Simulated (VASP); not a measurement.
**Run report: In2O3, dielectric calculation (part 1 of 2)**

The run: dielectric calculation of In2O3 (R-3c, 10 atoms in the cell). Method and program: Kohn-Sham DFT of a periodic cell, PBE, VASP PAW PBE potentials, recommended, no spin polarisation (VASP 6.6.1).

The structure derives from an entry of the Crystallography Open Database. It belongs to a series of runs on one base structure; here: grid = ENCUT=600 k=2x2x2 EDIFF=1e-08 PREC=Accurate LREAL=False SIGMA=0.01.

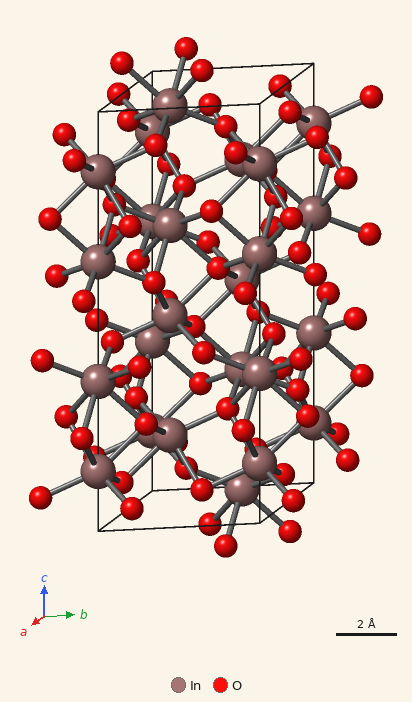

Figure 1. The structure as given in the input (ball-and-stick view of the cell 3 times as large as that of the calculation, set on its symmetry axes, seen slightly off an axis; bonded neighbours outside the cell are drawn too). Near neighbours in the crystal (not all of them lie inside the picture): In has 6 O at 2.12 to 2.26 Å; O has 4 In at 2.12 to 2.26 Å.

## INCAR
```
SYSTEM = In2O3
PREC     = Accurate       ! precision mode
ENCUT    = 600            ! plane-wave cutoff, eV
EDIFF    = 1E-8           ! SCF threshold, eV
ISMEAR   = 0              ! smearing method
SIGMA    = 0.01           ! smearing width, eV
LREAL    = .FALSE.        ! projectors in reciprocal space
LASPH    = .TRUE.         ! aspherical terms in the spheres
NELM     = 100            ! most SCF steps
ALGO     = Normal         ! electronic algorithm
ISIF     = 2              ! what is computed and relaxed
LWAVE    = .FALSE.        ! write WAVECAR
LCHARG   = .FALSE.        ! write CHGCAR
GGA      = PE             ! functional
LEPSILON = .TRUE.         ! dielectric tensor by DFPT
```

## KPOINTS
```
Automatic mesh
0
G
  2 2 2
  0 0 0
```

## POSCAR
```
In2O3
1.0
    2.7435000000      1.5839604635      4.8366666667
   -2.7435000000      1.5839604635      4.8366666667
    0.0000000000     -3.1679209270      4.8366666667
In O
4 6
Direct
    0.8573100000      0.8573100000      0.8573100000
    0.6426900000      0.6426900000      0.6426900000
    0.1426900000      0.1426900000      0.1426900000
    0.3573100000      0.3573100000      0.3573100000
    0.0480000000      0.7500000000      0.4520000000
    0.7500000000      0.4520000000      0.0480000000
    0.4520000000      0.0480000000      0.7500000000
    0.9520000000      0.2500000000      0.5480000000
    0.2500000000      0.5480000000      0.9520000000
    0.5480000000      0.9520000000      0.2500000000
```

Command:
```bash
cat potpaw_PBE.64/In_d/POTCAR potpaw_PBE.64/O/POTCAR > POTCAR
mpirun -np 1 vasp_std > vasp.out
```

## OSZICAR
```
N       E                     dE             d eps       ncg     rms          rms(c)
DAV:   1     0.133754073560E+04    0.13375E+04   -0.45741E+04   424   0.271E+03
DAV:   2     0.216479831039E+03   -0.11211E+04   -0.10878E+04   440   0.703E+02
DAV:   3    -0.417587841205E+02   -0.25824E+03   -0.25076E+03   460   0.298E+02
DAV:   4    -0.648990974428E+02   -0.23140E+02   -0.22945E+02   564   0.915E+01
DAV:   5    -0.653372808561E+02   -0.43818E+00   -0.43760E+00   552   0.139E+01    0.229E+01
DAV:   6    -0.550796470886E+02    0.10258E+02   -0.46155E+01   648   0.653E+01    0.188E+01
DAV:   7    -0.552348289539E+02   -0.15518E+00   -0.36379E+00   472   0.112E+01    0.453E+00
DAV:   8    -0.551875083399E+02    0.47321E-01   -0.27755E-01   656   0.370E+00    0.259E+00
DAV:   9    -0.551742334914E+02    0.13275E-01   -0.69777E-02   616   0.298E+00    0.397E-01
DAV:  10    -0.551733327813E+02    0.90071E-03   -0.15658E-02   600   0.124E+00    0.924E-02
[... 166 further cycles ...]
RMM:  11    -0.285945494953E+01    0.10783E-04   -0.17154E-05   771   0.234E-03    0.103E-03
RMM:  12    -0.285945589771E+01   -0.94817E-06   -0.38866E-06   781   0.944E-04    0.153E-03
RMM:  13    -0.285944655340E+01    0.93443E-05   -0.23935E-07   741   0.452E-04    0.304E-04
RMM:  14    -0.285944069405E+01    0.58593E-05   -0.31341E-06   683   0.482E-04    0.159E-04
RMM:  15    -0.285943996151E+01    0.73254E-06   -0.78837E-07   622   0.235E-04    0.243E-04
RMM:  16    -0.285943993766E+01    0.23851E-07   -0.69225E-07   553   0.141E-04    0.576E-05
RMM:  17    -0.285943970111E+01    0.23655E-06   -0.12127E-06   433   0.113E-04    0.387E-05
RMM:  18    -0.285943994379E+01   -0.24268E-06   -0.15328E-06   427   0.113E-04    0.477E-05
RMM:  19    -0.285943994429E+01   -0.49759E-09   -0.22515E-06   394   0.105E-04    0.101E-05
RMM:  20    -0.285943993884E+01    0.54519E-08   -0.17673E-06   328   0.101E-04    0.846E-06
```

## Parts of OUTCAR
```
SYSTEM = In2O3
   PREC = Accurate
   ENCUT = 600
   EDIFF = 1E-8
   ISMEAR = 0
   LREAL = .FALSE.
   LASPH = .TRUE.
   NELM = 100
   ISIF = 2
   GGA = PE
   LEPSILON = .TRUE.

 Found      4 irreducible k-points:

 Following reciprocal coordinates:
            Coordinates               Weight
  0.000000  0.000000  0.000000      1.000000
  0.500000 -0.000000 -0.000000      3.000000
  0.500000  0.500000 -0.000000      3.000000
  0.500000  0.500000  0.500000      1.000000
   k-points           NKPTS =      4   k-points in BZ     NKDIM =      4   number of bands    NBANDS=     52
   number of dos      NEDOS =    301   number of ions     NIONS =     10
   total plane-waves  NPLWV = 110592
   dimension x,y,z NGX =    48 NGY =   48 NGZ =   48
   dimension x,y,z NGXF=    96 NGYF=   96 NGZF=   96
   ions per type =               4   6
   NGX,Y,Z   is equivalent  to a cutoff of  13.80, 13.80, 13.80 a.u.
   NGXF,Y,Z  is equivalent  to a cutoff of  27.60, 27.60, 27.60 a.u.
 SYSTEM =  In2O3
   PREC   = accura    normal or accurate (medium, high low for compatibility)
   ISTART =      0    job   : 0-new  1-cont  2-samecut
   ICHARG =      2    charge: 1-file 2-atom 10-const
   ISPIN  =      1    spin polarized calculation?
   LNONCOLLINEAR =      F non collinear calculations
   LSORBIT =      F    spin-orbit coupling
   LASPH  =      T    aspherical Exc in radial PAW
   ENCUT  =  600.0 eV  44.10 Ry    6.64 a.u.  11.55 11.55 11.55*2*pi/ulx,y,z
   NELM   =    100;   NELMIN=  2; NELMDL= -5     # of ELM steps
   EDIFF  = 0.1E-07   stopping-criterion for ELM
   LREAL  =      F    real-space projection
   EDIFFG = 0.1E-06   stopping-criterion for IOM
   NSW    =      0    number of steps for IOM
   IBRION =     -1    ionic relax: 0-MD 1-quasi-New 2-CG
   NFREE  =      0    steps in history (QN), initial steepest desc. (CG)
   ISIF   =      2    stress and relaxation
   ISYM   =      2    0-nonsym 1-usesym 2-fastsym
   POTIM  = 0.5000    time-step for ionic-motion
   TEBEG  =    0.0;   TEEND  =   0.0 temperature during run
   PSTRESS=    0.0 pullay stress
   NELECT =      88.0000    total number of electrons
   NUPDOWN=      -1.0000    fix difference up-down
   EMIN   =  10.00;   EMAX   =-10.00  energy-range for DOS
   EFERMI =   0.00;   METHOD = LEGACY
   ISMEAR =     0;   SIGMA  =   0.01  broadening in eV -4-tet -1-fermi 0-gaus
   EFERMI_NEDOS =   21; number of points for ismear=-14 and -15
   IALGO  =     38    algorithm
   IMIX   =      4    mixing-type and parameters
     AMIX     =   0.40;   BMIX     =  1.00
     AMIX_MAG =   1.60;   BMIX_MAG =  1.00
  volume/ion in A,a.u.               =      12.61        85.10
  Fermi-wavevector in a.u.,A,eV,Ry     =   1.452068  2.744010 28.687886  2.108500
  Thomas-Fermi vector in A             =   2.569492
   LORBIT       =      0    0 simple, 1 ext, 2 COOP (PROOUT), +10 PAW based schemes
   GGA     = PE    functional components
   LHFCALC =     F    Hartree Fock is set to
   AEXX    =    0.0000 exact exchange contribution
   IVDW    =     0    specifies the selected vdW correction
   LEPSILON=     T    determine dielectric tensor
   LRPA    =     F    only Hartree local field effects (RPA)
 non-spin polarized calculation
 Gauss-broadening in eV      SIGMA  =   0.01
  energy-cutoff  :      600.00
  volume of cell :      126.11
 maximum number of plane-waves:      4210
 NGX is ok and might be reduce to    48
   NGX = 23   NGY = 23   NGZ = 23

--------------------------------------- Ionic step        1  -------------------------------------------

 number of electron      88.0000008 magnetization

 E-fermi :   5.7252     XC(G=0): -11.2313     alpha+bet :-14.2839

 val. band max:        5.6071998687   @ k =   0.5000   0.5000  -0.0000
 cond. band min:       6.9280498304   @ k =   0.0000   0.0000   0.0000
 fundamental gap:      1.3208499617
 Fermi energy:         5.7251774239

 k-point     1 :       0.0000    0.0000    0.0000
  band No.  band energies     occupation
      1     -12.0016      2.00000
      2     -11.1215      2.00000
      3     -11.1215      2.00000
      4     -10.8977      2.00000
      5     -10.8977      2.00000
      6     -10.7991      2.00000
      7      -6.7013      2.00000
      8      -6.7013      2.00000
      9      -6.5491      2.00000
     10      -6.5491      2.00000
     11      -6.5472      2.00000
     12      -6.4213      2.00000
     13      -6.3868      2.00000
     14      -6.3868      2.00000
     15      -6.3431      2.00000
     16      -6.3431      2.00000
     17      -6.2893      2.00000
     18      -6.2893      2.00000
     19      -6.1846      2.00000
     20      -6.1682      2.00000
     21      -6.1682      2.00000
     22      -6.1651      2.00000
     23      -5.8619      2.00000
     24      -5.8619      2.00000
     25      -5.1425      2.00000
     26      -5.1425      2.00000
     27      -0.0254      2.00000
     28       0.3563      2.00000
     29       1.5944      2.00000
     30       1.5944      2.00000
     31       2.3349      2.00000
     32       2.6110      2.00000
     33       3.0011      2.00000
     34       3.0011      2.00000
     35       3.1307      2.00000
     36       4.8725      2.00000
     37       4.8725      2.00000
     38       5.1728      2.00000
     39       5.2688      2.00000
     40       5.2688      2.00000
     41       5.3764      2.00000
     42       5.3764      2.00000
     43       5.6034      2.00000
     44       5.6034      2.00000
     45       6.9280      0.00000
     46      11.2337      0.00000
     47      11.9340      0.00000
     48      12.9945      0.00000
     49      14.8569      0.00000
     50      14.8718      0.00000
     51      14.8718      0.00000
     52      15.1804      0.00000

 k-point     2 :       0.5000   -0.0000   -0.0000
  band No.  band energies     occupation
      1     -11.4323      2.00000
      2     -11.4323      2.00000
      3     -11.0273      2.00000
      4     -11.0273      2.00000
      5     -10.9816      2.00000
      6     -10.9816      2.00000
      7      -6.6423      2.00000
      8      -6.6423      2.00000
      9      -6.5137      2.00000
     10      -6.5137      2.00000
     11      -6.4652      2.00000
     12      -6.4652      2.00000
     13      -6.4419      2.00000
     14      -6.4419      2.00000
     15      -6.3430      2.00000
     16      -6.3430      2.00000
     17      -6.2874      2.00000
     18      -6.2874      2.00000
     19      -6.1652      2.00000
     20      -6.1652      2.00000
     21      -6.1553      2.00000
     22      -6.1553      2.00000
     23      -5.7362      2.00000
     24      -5.7362      2.00000
     25      -5.5353      2.00000
     26      -5.5353      2.00000
     27       0.5331      2.00000
     28       0.5331      2.00000
     29       1.3374      2.00000
     30       1.3374      2.00000
     31       2.8289      2.00000
     32       2.8289      2.00000
     33       3.3643      2.00000
     34       3.3643      2.00000
     35       4.1456      2.00000
     36       4.1456      2.00000
     37       4.6828      2.00000
     38       4.6828      2.00000
     39       4.7305      2.00000
     40       4.7305      2.00000
     41       4.8917      2.00000
     42       4.8917      2.00000
     43       5.5813      2.00000
     44       5.5813      2.00000
     45      10.6292      0.00000
     46      10.6292      0.00000
     47      11.5603      0.00000
     48      11.5603      0.00000
     49      14.0815      0.00000
     50      14.0815      0.00000
     51      14.8657      0.00000
     52      14.8657      0.00000

 k-point     3 :       0.5000    0.5000   -0.0000
  band No.  band energies     occupation
      1     -11.5627      2.00000
      2     -11.2977      2.00000
      3     -11.1445      2.00000
      4     -10.9998      2.00000
      5     -10.9914      2.00000
      6     -10.8029      2.00000
      7      -6.6665      2.00000
      8      -6.6151      2.00000
      9      -6.5814      2.00000
     10      -6.5598      2.00000
     11      -6.5415      2.00000
     12      -6.4964      2.00000
     13      -6.4799      2.00000
     14      -6.4792      2.00000
     15      -6.4185      2.00000
     16      -6.2831      2.00000
     17      -6.2642      2.00000
     18      -6.2413      2.00000
     19      -6.2369      2.00000
     20      -6.1388      2.00000
     21      -6.1233      2.00000
     22      -6.0817      2.00000
     23      -6.0143      2.00000
     24      -5.9790      2.00000
     25      -5.5617      2.00000
     26      -5.0182      2.00000
     27       0.5955      2.00000
     28       1.1346      2.00000
     29       1.8589      2.00000
     30       1.8958      2.00000
     31       2.2994      2.00000
     32       2.7476      2.00000
     33       2.7599      2.00000
     34       3.3785      2.00000
     35       3.4386      2.00000
     36       3.6599      2.00000
     37       4.5325      2.00000
     38       4.6345      2.00000
     39       4.6371      2.00000
     40       4.7799      2.00000
     41       5.0921      2.00000
     42       5.3084      2.00000
     43       5.5615      2.00000
     44       5.6072      2.00000
     45      10.8624      0.00000
```
